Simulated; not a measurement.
# C3H11BSe: one molecule under many settings, part 2 of 2

Gaussian basis; the settings change from run to run.

### Step 9. BHLYP/def2-mTZVP

This run has density fitting with cc-pVTZ-jkfit, high accuracy.

in.yaml reads:

```yaml
crystal:
  periodic: [false, false, false]
  atoms:
    - {symbol: C, position_ang: [-0.809107, 0.467391, -1.250683]}
    - {symbol: B, position_ang: [0.238946, -0.239611, -0.309593]}
    - {symbol: C, position_ang: [1.677114, 0.383980, -0.148284]}
    - {symbol: C, position_ang: [-0.016398, -1.723805, 0.154280]}
    - {symbol: Se, position_ang: [-0.813535, 0.978190, 2.284411]}
    - {symbol: H, position_ang: [-0.738190, 1.557922, -1.261459]}
    - {symbol: H, position_ang: [-0.581793, 0.137857, -2.275877]}
    - {symbol: H, position_ang: [-1.846362, 0.178359, -1.063702]}
    - {symbol: H, position_ang: [2.212132, 0.046609, 0.742825]}
    - {symbol: H, position_ang: [1.698890, 1.476151, -0.186333]}
    - {symbol: H, position_ang: [2.269579, 0.038270, -1.008741]}
    - {symbol: H, position_ang: [-1.070111, -1.970176, 0.308393]}
    - {symbol: H, position_ang: [0.331250, -2.374234, -0.662417]}
    - {symbol: H, position_ang: [0.552771, -2.018607, 1.039306]}
    - {symbol: H, position_ang: [-0.910513, 2.330998, 1.725337]}
    - {symbol: H, position_ang: [-2.217772, 0.708106, 1.956937]}
basis:
  gaussian: {orbitals: def2-mTZVP, fitting: {mean_field: cc-pVTZ-jkfit}}
hamiltonian: {xc: {name: BHLYP}}
accuracy: high
output: {forces: true}
```

The run is started by

```bash
$ dft run in.yaml --threads 4 --pin off --events-out ev --progress --plain --max-ram 11315MiB
```

The log of the run (excerpt; [...] marks lines left out):

```text
Functional definition: BHLYP
  name "BHLYP"
  cite "Becke, J. Chem. Phys. 98, 1372 (1993) doi:10.1063/1.464304"
  cite "Becke, Phys. Rev. A 38, 3098 (1988) doi:10.1103/PhysRevA.38.3098"
  cite "Lee, Yang & Parr, Phys. Rev. B 37, 785 (1988) doi:10.1103/PhysRevB.37.785"
[...]
853 factors; integrals over basis functions are off by at most 2.3e-1 eV
[...]
mean field -69314.71073667 eV, -2547.2686363743 hartree, gradient 3.6e-8 eV, S^2 0.000000; 0 other end points of the search recorded, 0 dependent functions left out
[...]
reference -69314.71077264 eV, -2547.2686376961 hartree; 34, 34 occupied and 111, 111 virtual orbitals, 853 factors
Total energy: -69314.71077264 eV, -2547.2686376961 hartree
Atom 0 at    -0.809107     0.467391    -1.250683 Å, force    -0.077224     0.036321    -0.179054 eV/Å
[...]
Atom 6 at    -0.581793     0.137857    -2.275877 Å, force    -0.091137     0.104357     0.217712 eV/Å
Atom 7 at    -1.846362     0.178359    -1.063702 Å, force     0.254471     0.104269    -0.061955 eV/Å
Atom 8 at     2.212132     0.046609     0.742825 Å, force    -0.121801     0.117688    -0.229676 eV/Å
Atom 9 at     1.698890     1.476151    -0.186333 Å, force     0.024227    -0.278317     0.029497 eV/Å
Atom 10 at     2.269579     0.038270    -1.008741 Å, force    -0.094418     0.106223     0.213185 eV/Å
Atom 11 at    -1.070111    -1.970176     0.308393 Å, force     0.277979     0.037442    -0.015829 eV/Å
Atom 12 at     0.331250    -2.374234    -0.662417 Å, force    -0.094138     0.106520     0.213114 eV/Å
Atom 13 at     0.552771    -2.018607     1.039306 Å, force    -0.172685     0.054171    -0.220595 eV/Å
Atom 14 at    -0.910513     2.330998     1.725337 Å, force     0.029793    -0.047498     0.039299 eV/Å
Atom 15 at    -2.217772     0.708106     1.956937 Å, force     0.057954    -0.012641     0.034359 eV/Å
Dipole moment:    -0.152868     0.123644     0.003570 e Å
```

Wall time 2.6 s (4 threads of Intel Xeon Platinum 8488C, shared host); peak memory 0.38 GiB.

Largest force 0.285 eV/Å, dipole 0.94 D.

### Step 10. B3LYP/6-31G

Options: coordinates scaled by 0.96.

in.yaml reads:

```yaml
crystal:
  periodic: [false, false, false]
  atoms:
    - {symbol: C, position_ang: [-0.776743, 0.448695, -1.200655]}
    - {symbol: B, position_ang: [0.229388, -0.230027, -0.297209]}
    - {symbol: C, position_ang: [1.610029, 0.368620, -0.142353]}
    - {symbol: C, position_ang: [-0.015742, -1.654853, 0.148109]}
    - {symbol: Se, position_ang: [-0.780994, 0.939062, 2.193035]}
    - {symbol: H, position_ang: [-0.708663, 1.495605, -1.211001]}
    - {symbol: H, position_ang: [-0.558521, 0.132342, -2.184842]}
    - {symbol: H, position_ang: [-1.772508, 0.171225, -1.021154]}
    - {symbol: H, position_ang: [2.123647, 0.044745, 0.713112]}
    - {symbol: H, position_ang: [1.630934, 1.417105, -0.178880]}
    - {symbol: H, position_ang: [2.178796, 0.036740, -0.968391]}
    - {symbol: H, position_ang: [-1.027307, -1.891369, 0.296057]}
    - {symbol: H, position_ang: [0.318000, -2.279264, -0.635921]}
    - {symbol: H, position_ang: [0.530660, -1.937862, 0.997734]}
    - {symbol: H, position_ang: [-0.874093, 2.237758, 1.656323]}
    - {symbol: H, position_ang: [-2.129061, 0.679782, 1.878659]}
basis:
  gaussian: {orbitals: 6-31G}
hamiltonian: {xc: {name: B3LYP}}
output: {forces: true}
```

Launched as before.

The log of the run (excerpt; [...] marks lines left out):

```text
Functional definition: B3LYP
  name "B3LYP"
  cite "Stephens, Devlin, Chabalowski & Frisch, J. Phys. Chem. 98, 11623 (1994) doi:10.1021/j100096a001"
  cite "Becke, Phys. Rev. A 38, 3098 (1988) doi:10.1103/PhysRevA.38.3098"
  cite "Lee, Yang & Parr, Phys. Rev. B 37, 785 (1988) doi:10.1103/PhysRevB.37.785"
  cite "Vosko, Wilk & Nusair, Can. J. Phys. 58, 1200 (1980) doi:10.1139/p80-159"
[...]
1109 factors; integrals over basis functions are off by at most 2.9e-4 eV
[...]
mean field -69306.24952579 eV, -2546.9576926097 hartree, gradient 1.9e-5 eV, S^2 0.000000; 0 other end points of the search recorded, 0 dependent functions left out
[...]
reference -69306.24977052 eV, -2546.9577016034 hartree; 34, 34 occupied and 53, 53 virtual orbitals, 1109 factors
Total energy: -69306.24977052 eV, -2546.9577016034 hartree
[...]
Atom 6 at    -0.558521     0.132342    -2.184842 Å, force     0.341915    -0.517875    -1.696731 eV/Å
Atom 7 at    -1.772508     0.171225    -1.021154 Å, force    -1.753495    -0.467647     0.301562 eV/Å
Atom 8 at     2.123647     0.044745     0.713112 Å, force     0.880191    -0.540121     1.493373 eV/Å
Atom 9 at     1.630934     1.417105    -0.178880 Å, force     0.053869     1.833202    -0.045270 eV/Å
Atom 10 at     2.178796     0.036740    -0.968391 Å, force     1.018208    -0.545515    -1.415803 eV/Å
Atom 11 at    -1.027307    -1.891369     0.296057 Å, force    -1.762137    -0.427033     0.279238 eV/Å
Atom 12 at     0.318000    -2.279264    -0.635921 Å, force     0.559330    -1.116741    -1.333818 eV/Å
Atom 13 at     0.530660    -1.937862     0.997734 Å, force     0.925806    -0.483386     1.485257 eV/Å
Atom 14 at    -0.874093     2.237758     1.656323 Å, force    -0.040812     1.846489    -0.694637 eV/Å
Atom 15 at    -2.129061     0.679782     1.878659 Å, force    -1.886822    -0.445349    -0.367516 eV/Å
Dipole moment:    -0.204617     0.154026    -0.075679 e Å
```

Wall time 1.4 s (4 threads of Intel Xeon Platinum 8488C, shared host).

Largest force 2.549 eV/Å, dipole 1.28 D.

### Step 11. All runs side by side

```tsv
level	charge	multiplicity	geometry	functions	energy (eV)	time
r2SCANh/6-31G*	0	1	relaxed	117	-69305.176	2.4 s
revPBE/ANO-RCC-VTZP	0	1	scaled	317	-70075.665	5.5 s
wB97M-V/cc-pVTZ	0	1	relaxed	317	-69313.060	82 s
r2SCANh/aug-cc-pVTZ	0	1	shaken	496	-69315.976	13 s
B3LYP5/cc-pVTZ	0	1	relaxed	317	-69313.684	4.8 s
PBEsol/def2-mTZVPP	0	1	relaxed	167	-69239.611	1.4 s
revPBE/def2-TZVP	0	1	relaxed	238	-69312.428	2 s
BHLYP/def2-mTZVP	0	1	relaxed	145	-69314.711	2.6 s
B3LYP/6-31G	0	1	scaled	87	-69306.250	1.4 s
```

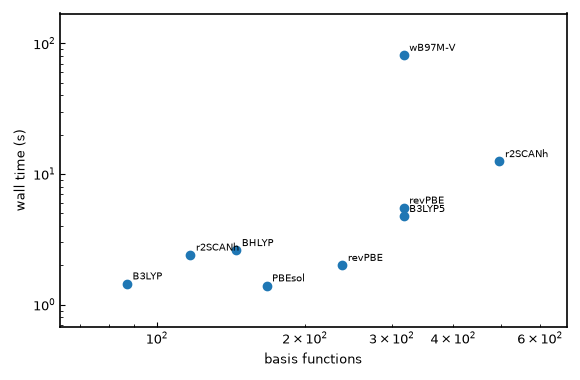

Wall time against the number of basis functions (shared host).

### Step 12. Results

What follows sums up all 2 parts.

| quantity | value |
| --- | --- |
| runs | 9 |
| quickest | PBEsol/def2-mTZVPP, 1.4 s |
| slowest | wB97M-V/cc-pVTZ, 82 s |
| spread of total energies, same state and geometry | 75.1 eV |
| dipole, same state and geometry | 0.89 to 1.10 D |

**Reading.** Run time spans a factor of 58, from PBEsol/def2-mTZVPP to wB97M-V/cc-pVTZ. The jobs differ in tasks and options as well as level. The totals spread over 75 eV; they can't be compared across methods or bases. At the PBE0-D4/def2-TZVP geometry and in the same state, the sound runs without point charges leave forces up to 0.44 eV/Å (revPBE/def2-TZVP), against 2.5 eV/Å where the atoms were moved. At that geometry and state the dipole changes by 24 % between the lowest and highest value.
